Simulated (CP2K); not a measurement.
**ClF (chlorine monofluoride) at PBE/DZVP-MOLOPT-SR-GTH (core potential)**

What is the vertical singlet–triplet gap of ClF (chlorine monofluoride) at PBE/DZVP-MOLOPT-SR-GTH (core potential)? 

The results are computed with CP2K 2026.2.

6 further runs of the same task are left out: 3 that didn't finish, 3 set aside as unsound or not needed.

**What was measured.**

From NIST CCCBDB, for the gas: dipole moment 0.88 D.

The runs below are set against these values where they give the same quantity.

**1. The system as given**

ClF has 2 atoms, charge 0, and is taken as a singlet. SMILES: `FCl`. The shape is that of a PBE0-D4/def2-TZVP optimisation.

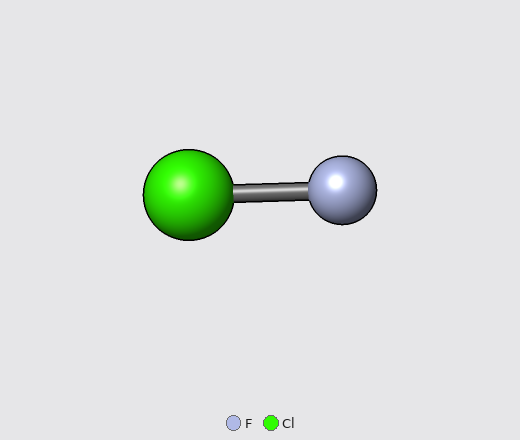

Viewed from a chosen angle; fluorine light blue, chlorine green.

**2. A single-point energy at PBE/DZVP-MOLOPT-SR-GTH (core potential)**

File job.inp:

```
&GLOBAL
  PROJECT job
  RUN_TYPE ENERGY
  PRINT_LEVEL MEDIUM
&END
&FORCE_EVAL
  METHOD Quickstep
  &DFT
    BASIS_SET_FILE_NAME BASIS_MOLOPT
    POTENTIAL_FILE_NAME GTH_POTENTIALS
    CHARGE 0
    MULTIPLICITY 1
    &QS
      METHOD GPW
      EPS_DEFAULT 1.0E-10
    &END
    &MGRID
      CUTOFF 400
      REL_CUTOFF 50
      NGRIDS 4
    &END
    &POISSON
      PERIODIC NONE
      POISSON_SOLVER MULTIPOLE
    &END
    &SCF
      SCF_GUESS ATOMIC
      EPS_SCF 1.0E-06
      MAX_SCF 30
      &OT ON
        MINIMIZER DIIS
        PRECONDITIONER FULL_ALL
      &END
      &OUTER_SCF
        EPS_SCF 1.0E-06
        MAX_SCF 10
      &END
    &END
    &XC
      &XC_FUNCTIONAL PBE
      &END
    &END
    &PRINT
      &MOMENTS
        PERIODIC F
        REFERENCE COM
        MAX_MOMENT 1
      &END
      &MO_CUBES
        NLUMO 5
        NHOMO -1
        WRITE_CUBE F
      &END
      &HIRSHFELD OFF
      &END
    &END
  &END
  &SUBSYS
    &CELL
      ABC [angstrom] 7 7 8.6
      PERIODIC NONE
    &END
    &COORD
      F      0.000000     0.000000     0.031290
      Cl     0.000000     0.000000     1.650960
    &END
    &TOPOLOGY
      &CENTER_COORDINATES
      &END
    &END
    &KIND F
      BASIS_SET DZVP-MOLOPT-SR-GTH-q7
      POTENTIAL GTH-PBE-q7
    &END
    &KIND Cl
      BASIS_SET DZVP-MOLOPT-SR-GTH-q7
      POTENTIAL GTH-PBE-q7
    &END
  &END
&END
```

On the command line:

```sh
$ OMP_NUM_THREADS=1 cp2k.psmp -i job.inp > job.out 2>&1
```

The program printed (excerpt; [...] marks lines left out):

```text
CP2K| version string:                                       CP2K version 2026.2
[...]
 GLOBAL| Method name                                                        CP2K
[...]
 GLOBAL| Run type                                                         ENERGY
[...]
 DFT| Spin restricted Kohn-Sham (RKS) calculation                            RKS
 DFT| Multiplicity                                                             1
[...]
 DFT| Charge                                                                   0
[...]
 FUNCTIONAL| PBE:
 QS| Method:                                                                 GPW
[...]
 QS| Density cutoff [a.u.]:                                                200.0
[...]
 QS| Relative density cutoff [a.u.]:                                        25.0
[...]
                             - Atoms:                                          2
[...]
                             - Spherical basis functions:                     26
[...]
 Number of electrons:                                                         14
[...]
     1 OT DIIS     0.15E+00    0.4     0.29369409       -38.1377786438 -3.81E+01
[...]
    27 OT DIIS     0.15E+00    0.4     0.00000074       -39.1456975263 -2.04E-11
  *** SCF run converged in    27 steps ***
[...]
  Overlap energy of the core charge distribution:               0.00000000060783
  Self energy of the core charge distribution:                -98.02620051972877
  Core Hamiltonian energy:                                     25.78852596676127
  Hartree energy:                                              40.61253248977303
  Exchange-correlation energy:                                 -7.52055546372737
  Total energy:                                               -39.14569752631401
[...]
                     Mulliken Population Analysis
 #  Atom  Element  Kind  Atomic population                           Net charge
       1     F        1          7.168036                             -0.168036
       2     Cl       2          6.831964                              0.168036
 # Total charge                             14.000000                 -0.000000
[...]
  Dipole moment [Debye]
    X=  0.1635539E-05 Y=  0.8011864E-06 Z=  0.8904499E+00  Total=      0.8904499
[...]
 HOMO - LUMO gap [eV] :    3.397829
 ENERGY| Total FORCE_EVAL ( QS ) energy [hartree]            -39.145697526314009
[...]
```

Wall time 13 s (1 thread of Arm Neoverse V2, shared host); peak memory 0.44 GiB.

**3. The triplet at the same level**

File molecule.xyz:

```xyz
2

F      0.000000     0.000000     0.031290
Cl     0.000000     0.000000     1.650960
```

File job.inp:

```
&FORCE_EVAL
    METHOD Quickstep
    &DFT
        BASIS_SET_FILE_NAME BASIS_MOLOPT
        POTENTIAL_FILE_NAME GTH_POTENTIALS
        MULTIPLICITY 3
        SPIN_POLARIZED T
        &QS
            METHOD GPW
            EPS_DEFAULT 1.0E-10
        &END QS
        &MGRID
            CUTOFF 400
            REL_CUTOFF 50
            NGRIDS 4
        &END MGRID
        &POISSON
            PERIODIC NONE
            POISSON_SOLVER MULTIPOLE
        &END POISSON
        &SCF
            SCF_GUESS ATOMIC
            EPS_SCF 1.0E-06
            MAX_SCF 30
            &OT
                MINIMIZER CG
                PRECONDITIONER FULL_SINGLE_INVERSE
            &END OT
            &OUTER_SCF
                EPS_SCF 1.0E-06
                MAX_SCF 10
            &END OUTER_SCF
        &END SCF
        &XC
            &XC_FUNCTIONAL PBE
            &END XC_FUNCTIONAL
        &END XC
        &PRINT
            &MOMENTS
                PERIODIC F
                REFERENCE COM
                MAX_MOMENT 1
            &END MOMENTS
            &MO_CUBES
                NLUMO 3
                NHOMO -1
                WRITE_CUBE F
            &END MO_CUBES
            &HIRSHFELD OFF
            &END HIRSHFELD
        &END PRINT
    &END DFT
    &SUBSYS
        &CELL
            ABC 7 7 8.6
            PERIODIC NONE
        &END CELL
        &TOPOLOGY
            COORD_FILE_NAME molecule.xyz
            COORD_FILE_FORMAT XYZ
            &CENTER_COORDINATES
            &END CENTER_COORDINATES
        &END TOPOLOGY
        &KIND F
            BASIS_SET DZVP-MOLOPT-SR-GTH-q7
            POTENTIAL GTH-PBE-q7
        &END KIND
        &KIND Cl
            BASIS_SET DZVP-MOLOPT-SR-GTH-q7
            POTENTIAL GTH-PBE-q7
        &END KIND
    &END SUBSYS
&END FORCE_EVAL

&GLOBAL
    PROJECT job
    RUN_TYPE ENERGY
    PRINT_LEVEL MEDIUM
&END GLOBAL
```

On the command line:

```sh
$ OMP_NUM_THREADS=1 cp2k.psmp -i job.inp > job.out 2>&1
```

The program printed (excerpt; [...] marks lines left out):

```text
CP2K| version string:                                       CP2K version 2026.2
[...]
 GLOBAL| Method name                                                        CP2K
[...]
 GLOBAL| Run type                                                         ENERGY
[...]
 DFT| Spin unrestricted (spin-polarized) Kohn-Sham calculation               UKS
 DFT| Multiplicity                                                             3
[...]
 DFT| Charge                                                                   0
[...]
 FUNCTIONAL| PBE:
 QS| Method:                                                                 GPW
[...]
 QS| Density cutoff [a.u.]:                                                200.0
[...]
 QS| Relative density cutoff [a.u.]:                                        25.0
[...]
                             - Atoms:                                          2
[...]
                             - Spherical basis functions:                     26
[...]
 Number of electrons:                                                          8
[...]
     1 OT CG       0.80E-01    0.7     0.10127480       -38.3965900063 -3.84E+01
[...]
    21 OT CG       0.15E+00    0.7     0.00000076       -39.0390965758 -7.18E-11
  *** SCF run converged in    21 steps ***
[...]
  Overlap energy of the core charge distribution:               0.00000000060783
  Self energy of the core charge distribution:                -98.02620051972877
  Core Hamiltonian energy:                                     26.04999723687209
  Hartree energy:                                              40.48425495308170
  Exchange-correlation energy:                                 -7.54714824667126
  Total energy:                                               -39.03909657583841
[...]
                     Mulliken Population Analysis
 #  Atom  Element  Kind  Atomic population (alpha,beta) Net charge  Spin moment
       1     F        1         3.784461     3.309981    -0.094442     0.474480
       2     Cl       2         4.215539     2.690019     0.094442     1.525520
 # Total charge and spin        8.000000     6.000000    -0.000000     2.000000
[...]
  Dipole moment [Debye]
    X=  0.2860658E-05 Y= -0.6399312E-06 Z=  0.6782619E+00  Total=      0.6782619
[...]
 HOMO - LUMO gap [eV] :    0.225102
 ENERGY| Total FORCE_EVAL ( QS ) energy [hartree]            -39.039096575838414
[...]
```

It took 95 s on 1 thread of Arm Neoverse V2, shared host; peak memory 0.54 GiB.

**4. Summary of results**

At PBE/DZVP-MOLOPT-SR-GTH (core potential):

| quantity | value |
| --- | --- |
| singlet: total energy | -39.14570 Eh |
| singlet: dipole moment | 0.89 D |
| singlet: HOMO energy | -7.62 eV |
| singlet: LUMO energy | -4.22 eV |
| singlet: HOMO–LUMO gap | 3.40 eV |
| triplet: total energy | -39.03910 Eh |
| triplet: dipole moment | 0.68 D |
| triplet: HOMO energy (highest over α and β) | -4.66 eV |
| triplet: ⟨S²⟩ | 2.003 |
| vertical energy of the triplet above the singlet | 2.901 eV |

What this shows: At this shape the triplet lies 2.90 eV (280 kJ/mol) above the singlet. At PBE/DZVP-MOLOPT-SR-GTH: Experiment gives 0.88 D for the dipole moment (NIST CCCBDB), so the computed value is 0.01 D (1.2 %) too high.
